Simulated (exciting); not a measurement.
Consider BaF2 (Frankdicksonite), space group Fm-3m.

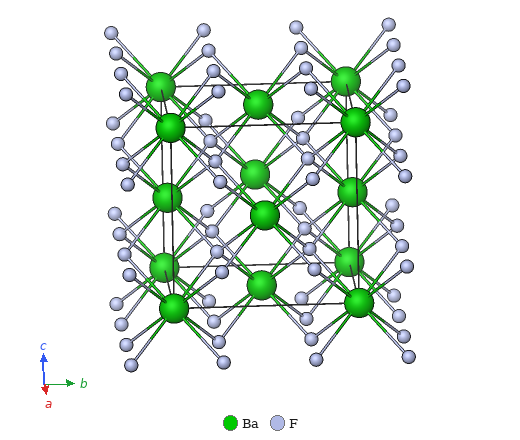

The structure (barium green, fluorine light blue). Some periodic images of atoms are drawn too.

```xyz
3
Lattice="0.0000 3.1000 3.1000 3.1000 0.0000 3.1000 3.1000 3.1000 0.0000" Properties=species:S:1:pos:R:3 pbc="T T T"
Ba    0.0000    0.0000    0.0000
F     4.6501    4.6501    4.6501
F     1.5500    1.5500    1.5500
```

Absorber: atom 2, with 4 Ba at 2.68 Å (tetrahedral, site symmetry -43m). Method: exciting, all-electron LAPW+lo, LDA, exchange and screened direct term (singlet BSE), 4×4×4 shifted k points, 34 conduction bands, |G+q| up to 3 bohr⁻¹, full RPA screening with nempty = 58, Lorentzian half width 0.45 eV.

What does the F K spectrum look like, and is there a bound core exciton?

Bound core exciton? Yes on this mesh: the first bright state (over 5 % of the brightest) lies at -1.32 eV from the Kohn–Sham onset and at -1.60 eV from the lowest bare transition of its own mesh. Maxima (height): -1.3 eV (1.00), 1.4 eV (0.82), 6.4 eV (0.19), 12.8 eV (0.19), 14.3 eV (0.18), 20.1 eV (0.25) and 23.4 eV (0.20); 1 lower ones aren't listed.

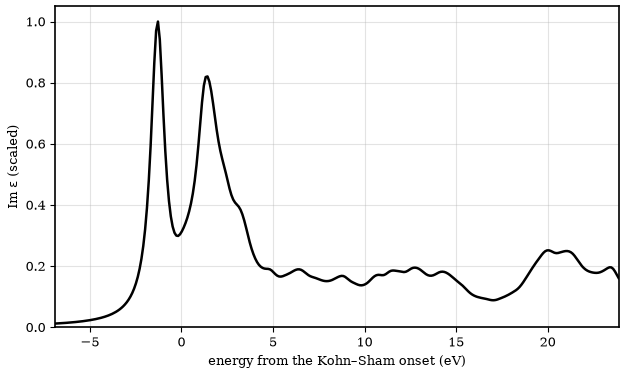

Energy from the Kohn–Sham onset, core level to the lowest empty state found on the meshes used; Im ε in relative units.

Binding energies aren't converged on 64 k points, and fine structure above the first lines is partly noise of the mesh. The kernel cutoff is low for a compact core orbital, so the effect of exchange is a lower bound. The zero comes from the unshifted 4×4×4 ground-state mesh; it is exact only where the band minimum lies on that mesh. The Kohn–Sham onset, 653 eV, is no photon energy: the scale needs a rigid shift. Bands and screening come from semilocal DFT, whose small gap overscreens. Vibrations and energy-dependent lifetimes are left out. The structure is a published determination, not relaxed.

Wall times in the study that this comes from, which may hold more runs than are used here (exciting, LDA, LAPW, BaF2, 3 atoms, k-mesh 4×4×4), all on 2 MPI ranks of Arm Neoverse N1, shared host:

| run | empty bands | runs | wall time |
| --- | --- | --- | --- |
| SCF | – | 2 | 30 s to 1.9 min each |
| core-level BSE | 34 | 1 | 35 min |

Each time is that of one step. Some steps read the files of earlier runs, which need not all be listed here.

[Banner, clock and machine lines of the logs are left out without a mark of their own.]

[Logs are printed without paths, hosts, clocks, repeated set-up lines and the standing remarks that a program may print on its own settings, such as how far it seeks lower states.]

[Hosts, paths, dates, database ids (printed as entryN), source tags and the programs' standing remarks are cut or masked in the printed files.]
